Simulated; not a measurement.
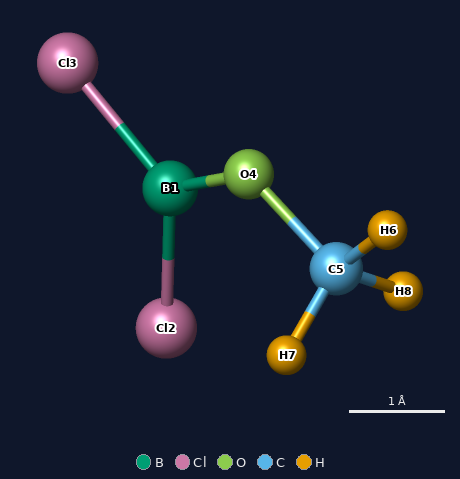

Fig. 1: The input geometry (ball-and-stick view, seen at an oblique angle; atoms are numbered from 1 in the order of the input). Bond lengths as drawn: B–Cl 1.75 to 1.76 Å, B–O 1.33 Å, C–H 1.09 Å and C–O 1.42 Å.

Single-point calculation of CH3BCl2O

The run: single-point calculation of CH3BCl2O. Method and program: RKS wB97M-V/def2-TZVPP.

The geometry comes from this level: PBE0-D4/def2-TZVP.

**Input**
```yaml
crystal:
  periodic: [false, false, false]
  atoms:
    - {symbol: B, position_ang: [-0.597714, 1.094338, -0.389459]}
    - {symbol: Cl, position_ang: [-1.117266, 0.243224, -1.841826]}
    - {symbol: Cl, position_ang: [-1.570875, 2.414563, 0.223299]}
    - {symbol: O, position_ang: [0.515845, 0.770349, 0.266392]}
    - {symbol: C, position_ang: [1.386858, -0.277359, -0.131697]}
    - {symbol: H, position_ang: [2.206627, -0.298179, 0.584247]}
    - {symbol: H, position_ang: [0.865777, -1.236482, -0.121901]}
    - {symbol: H, position_ang: [1.778358, -0.093850, -1.133960]}
basis:
  gaussian: {orbitals: def2-TZVPP}
hamiltonian: {xc: {name: wB97M-V}}
```

Machine: 4 threads of Arm Neoverse V1, 23 GiB of memory available, shared host.

Command:
```bash
dft run in.yaml --threads 4 --pin off --events-out ev --progress --plain --max-ram 9574MiB
```

**Output**
```
Functional definition: wB97M-V
  name "wB97M-V"
  cite "Mardirossian & Head-Gordon, J. Chem. Phys. 144, 214110 (2016) doi:10.1063/1.4952647"
  cite "Becke, J. Chem. Phys. 107, 8554 (1997) doi:10.1063/1.475007"
  cite "Vydrov & Van Voorhis, J. Chem. Phys. 133, 244103 (2010) doi:10.1063/1.3521275"
  # Of w^i u^j: cxij and so on, Table III.
  parameter omega = 0.3/bohr
  parameter cx = 0.15
  parameter cx01 = 1.007
  parameter cx10 = 0.259
  parameter css00 = 0.443
  parameter css04 = -1.437
  parameter css10 = -4.535
  parameter css20 = -3.390
  parameter css43 = 4.278
  parameter cos00 = 1.000
  parameter cos10 = 1.358
  parameter cos20 = 2.924
  parameter cos21 = -8.812
  parameter cos60 = -1.390
  parameter cos61 = 9.142
  parameter b = 6.0
  parameter c = 0.01
  gx(w, u) = 1 - cx + cx01*u + cx10*w
  gss(w, u) = css00 + css04*u^4 + css10*w + css20*w^2 + css43*w^4*u^3
  gos(w, u) = cos00 + cos10*w + (cos20 + cos21*u)*w^2 + (cos60 + cos61*u)*w^6
  exchange = spin_sum(e_x_unif_sr(omega)*gx(b97_w, b97_u_x)) + cx*exact_x_sr(omega) + exact_x_lr(omega)
  correlation = spin_sum(e_c_pw_mod_same_spin*gss(b97_w, b97_u_same))
      + integral(e_c_pw_mod_opposite_spin*gos(b97_w_opposite, b97_u_opposite)) + vv10(b, c)
1297 factors; their error is unknown
257 factors; integrals over basis functions are off by at most 1.7e-5 eV
mean field evaluation 1: about -28854.5359 eV, gradient 4.1e1 eV
mean field evaluation 2: about -28854.4434 eV, gradient 4.5e1 eV
mean field evaluation 4: about -28857.7002 eV, gradient 1.7e0 eV
mean field evaluation 8: about -28857.7127 eV, gradient 3.8e-2 eV
mean field evaluation 16: about -28857.7400 eV, gradient 4.5e-5 eV
mean field -28857.74000592 eV, -1060.5023847389 hartree, gradient 4.5e-5 eV, S^2 0.000000; 0 other end points of the search recorded, 0 dependent functions left out
reference -28857.74005091 eV, -1060.5023863922 hartree; 28, 28 occupied and 191, 191 virtual orbitals, 1297 factors
Total energy: -28857.74005091 eV, -1060.5023863922 hartree
```

**Results in brief**

| quantity | value |
| --- | --- |
| outcome | converged |
| total energy | −28857.7401 eV |
| SCF solution under orbital rotations | stable |
| wall time | 7 s (CPU time 25 s) |
| peak memory | 0.55 GiB |
